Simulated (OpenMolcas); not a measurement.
# Multiconfigurational calculation for Mn⁴⁺

- system: Mn⁴⁺, among 2 point charges of −3 e at 1.96 Å, linear (D∞h), whose field is part of the energies.
- method: state-averaged SS-CASPT2, IPEA shift 0.25, imaginary shift 0.1 hartree, closed shells 3s 3p correlated, active space 3 electrons in the shell 3d, basis ANO-RCC-VDZP, DKH2 scalar Hamiltonian, spin-orbit coupling by RASSI with atomic mean-field integrals (OpenMolcas)

**Input file**
```
&GATEWAY
Coord
1

Mn 0.0 0.0 0.0
Basis=ANO-RCC-VDZP
Group=XYZ
NoMove
AngMom=0.0 0.0 0.0
AMFI
XField
1 Angstrom 0
0.000000 0.000000 1.960000 -3.000000
&SEWARD
&RASSCF
FileOrb=start.orb
Symmetry=1
Spin=4
nActEl=3 0 0
Inactive=3 6
Ras2=5 0
CIRoot=10 10 1
SDav=10
CIMx=300
Iter=120 100
PrWF=0.3
OrbListing=Nothing
MaxOrb=0
>>> COPY $Project.JobIph JOB001
&RASSCF
FileOrb=start.orb
Symmetry=1
Spin=2
nActEl=3 0 0
Inactive=3 6
Ras2=5 0
CIRoot=40 40 1
SDav=40
CIMx=300
Iter=120 100
PrWF=0.3
OrbListing=Nothing
MaxOrb=0
>>> COPY $Project.JobIph JOB002
&RASSI
NrOfJobIphs=2 10 40
1 2 3 4 5 6 7 8 9 10
1 2 3 4 5 6 7 8 9 10 11 12 13 14 15 16 17 18 19 20 21 22 23 24 25 26 27
28 29 30 31 32 33 34 35 36 37 38 39 40
IphNames
JOB001
JOB002
EJob
SpinOrbit
DIPRint=1.0
SOCoupling=1000.0
Subsets=2
Property=9
'ANGMOM' 1 'ANGMOM' 2 'ANGMOM' 3 'MLTPL  1' 1 'MLTPL  1' 2 'MLTPL  1' 3
'AMFI' 1 'AMFI' 2 'AMFI' 3
SOProperty=3
'ANGMOM' 1 'ANGMOM' 2 'ANGMOM' 3
>>> COPY JOB001 $Project.JobIph
&CASPT2
Multistate=10 1 2 3 4 5 6 7 8 9 10
NoMult
Frozen=2 3
IPEA=0.25
Imaginary=0.1
MaxIter=60
WThr=0.0 0.3 0.05
PrWF=0.5
NoMix
>>> COPY JOB002 $Project.JobIph
&CASPT2
Multistate=40 1 2 3 4 5 6 7 8 9 10 11 12 13 14 15 16 17 18 19 20 21 22
23 24 25 26 27 28 29 30 31 32 33 34 35 36 37 38 39 40
NoMult
Frozen=2 3
IPEA=0.25
Imaginary=0.1
MaxIter=60
WThr=0.0 0.3 0.05
PrWF=0.5
NoMix
```

The file start.orb holds starting orbitals from an earlier step. A driver script formed the levels outside the program, from RASSI's spin-orbit matrix and the CASPT2 energies (for multi-state variants, the effective Hamiltonian), averaged over the components of each term or state. The log and the time are those of the CASPT2 step.

Launched with:
```bash
OMP_NUM_THREADS=1 MOLCAS_MEM=1689 MOLCAS_PROJECT=a pymolcas a.inp > a.log  # once for each step of the input, in one work folder
```

**Output (extracts)**
```
--- CASPT2 ---
Orbital specifications:
      -----------------------

      Symmetry species                           1   2
                                                ag  au
      Frozen orbitals                            2   3
      Inactive orbitals                          1   3
      Active orbitals                            5   0
      Secondary orbitals                         7  13
      Deleted orbitals                           0   0
      Number of basis functions                 15  19
Type of calculation                        SS-CASPT2
      Fock operator                              state-specific
      IPEA shift                                 0.25
      Real shift                                 0.00
      Imaginary shift                            0.10
      The input orbitals will be transformed to quasi-canonical
Reference energy:       -1160.0643569014
      E2 (Non-variational):      -0.2315882257
      Shift correction:          -0.0000559865
      E2 (Variational):          -0.2316442122
      Total energy:           -1160.2960011136
      Residual norm:              0.0000002997
      Reference weight:           0.96682
      Contributions to the CASPT2 correlation energy
      Active & Virtual Only:         -0.0128314553
      One Inactive Excited:          -0.1006549600
      Two Inactive Excited:          -0.1181018104
Reference energy:       -1160.0643569014
      E2 (Non-variational):      -0.2315882122
      Shift correction:          -0.0000559865
      E2 (Variational):          -0.2316441986
      Total energy:           -1160.2960011001
      Residual norm:              0.0000002996
      Reference weight:           0.96682
      Contributions to the CASPT2 correlation energy
      Active & Virtual Only:         -0.0128314530
      One Inactive Excited:          -0.1006549487
      Two Inactive Excited:          -0.1181018104
::    CASPT2 Root  1     Total energy:  -1160.29600111
::    CASPT2 Root  2     Total energy:  -1160.29600110
::    CASPT2 Root  3     Total energy:  -1160.29015347
::    CASPT2 Root  4     Total energy:  -1160.27272456
::    CASPT2 Root  5     Total energy:  -1160.27272409
::    CASPT2 Root  6     Total energy:  -1160.25364844
::    CASPT2 Root  7     Total energy:  -1160.25364846
::    CASPT2 Root  8     Total energy:  -1160.20349508
::    CASPT2 Root  9     Total energy:  -1160.20349508
::    CASPT2 Root 10     Total energy:  -1160.13372472
--- CASPT2 ---
Orbital specifications:
      -----------------------

      Symmetry species                           1   2
                                                ag  au
      Frozen orbitals                            2   3
      Inactive orbitals                          1   3
      Active orbitals                            5   0
      Secondary orbitals                         7  13
      Deleted orbitals                           0   0
      Number of basis functions                 15  19
Type of calculation                        SS-CASPT2
      Fock operator                              state-specific
      IPEA shift                                 0.25
      Real shift                                 0.00
      Imaginary shift                            0.10
      The input orbitals will be transformed to quasi-canonical
Reference energy:       -1159.9718606645
      E2 (Non-variational):      -0.2341764401
      Shift correction:          -0.0000580291
      E2 (Variational):          -0.2342344692
      Total energy:           -1160.2060951337
      Residual norm:              0.0000001226
      Reference weight:           0.96628
      Contributions to the CASPT2 correlation energy
      Active & Virtual Only:         -0.0114960008
      One Inactive Excited:          -0.1096038627
      Two Inactive Excited:          -0.1130765765
Reference energy:       -1159.9718606645
      E2 (Non-variational):      -0.2341766467
      Shift correction:          -0.0000580321
      E2 (Variational):          -0.2342346788
      Total energy:           -1160.2060953433
      Residual norm:              0.0000001226
      Reference weight:           0.96628
      Contributions to the CASPT2 correlation energy
      Active & Virtual Only:         -0.0114962105
      One Inactive Excited:          -0.1096038597
      Two Inactive Excited:          -0.1130765766
::    CASPT2 Root  1     Total energy:  -1160.20609513
::    CASPT2 Root  2     Total energy:  -1160.20609534
::    CASPT2 Root  3     Total energy:  -1160.20856187
::    CASPT2 Root  4     Total energy:  -1160.20855736
::    CASPT2 Root  5     Total energy:  -1160.20842153
::    CASPT2 Root  6     Total energy:  -1160.20842158
::    CASPT2 Root  7     Total energy:  -1160.20294885
::    CASPT2 Root  8     Total energy:  -1160.20292833
::    CASPT2 Root  9     Total energy:  -1160.20197558
::    CASPT2 Root 10     Total energy:  -1160.20197557
::    CASPT2 Root 11     Total energy:  -1160.19047805
::    CASPT2 Root 12     Total energy:  -1160.18732821
::    CASPT2 Root 13     Total energy:  -1160.18732820
::    CASPT2 Root 14     Total energy:  -1160.18602651
::    CASPT2 Root 15     Total energy:  -1160.16719748
::    CASPT2 Root 16     Total energy:  -1160.16714220
::    CASPT2 Root 17     Total energy:  -1160.17118087
::    CASPT2 Root 18     Total energy:  -1160.16578104
::    CASPT2 Root 19     Total energy:  -1160.16578590
::    CASPT2 Root 20     Total energy:  -1160.14341360
::    CASPT2 Root 21     Total energy:  -1160.14339702
::    CASPT2 Root 22     Total energy:  -1160.14007993
::    CASPT2 Root 23     Total energy:  -1160.13694279
::    CASPT2 Root 24     Total energy:  -1160.13694279
::    CASPT2 Root 25     Total energy:  -1160.13502339
::    CASPT2 Root 26     Total energy:  -1160.13502339
::    CASPT2 Root 27     Total energy:  -1160.12450588
::    CASPT2 Root 28     Total energy:  -1160.12453199
::    CASPT2 Root 29     Total energy:  -1160.08659877
::    CASPT2 Root 30     Total energy:  -1160.08658697
```

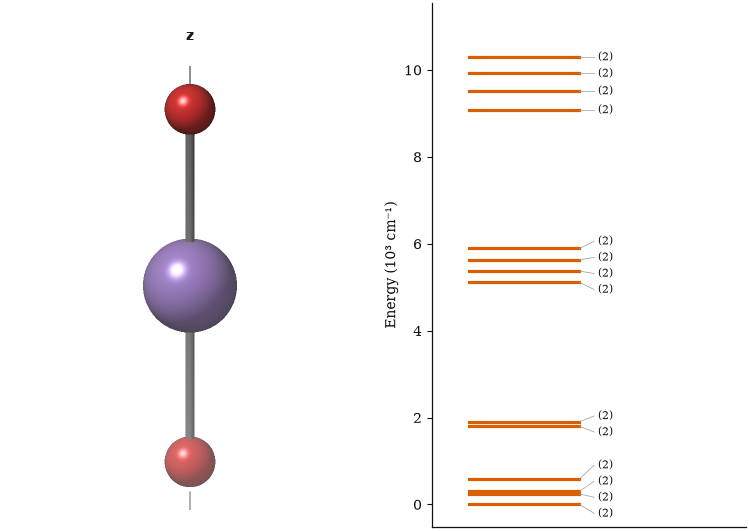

Fig. 1: Mn⁴⁺ (3d³) among 2 point charges of −3 e at 1.96 Å, arranged as: linear (D∞h), with its levels. Labels give the representation in O, Td, D4 or D3 as the site allows (double group for half-integer spin) where it could be assigned and, in brackets, the degeneracy; spin-free states, where drawn, share the zero of the spin-orbit levels. The ground level is a Kramers doublet, 100 % from states of spin multiplicity 4. Its principal g values are 1.96, 1.96 and 2.49. The next level lies at 243 cm⁻¹.

**Results in brief**

- outcome: converged
- energy of the lowest spin-free term: −1160.29600 hartree
- energy of the lowest spin-orbit level: −1160.29788 hartree
- CASPT2 correlation energy: −0.2316 hartree
- largest spread among components of a term: 40.8 cm⁻¹
- lowest reference weight: 0.960
- hardware: 1 thread of Arm Neoverse V2, 24 GiB of memory available, shared host
- wall time: 2.4 s

**Remarks**

Caveats: point charges lack covalency, field too small at true ligand charges.
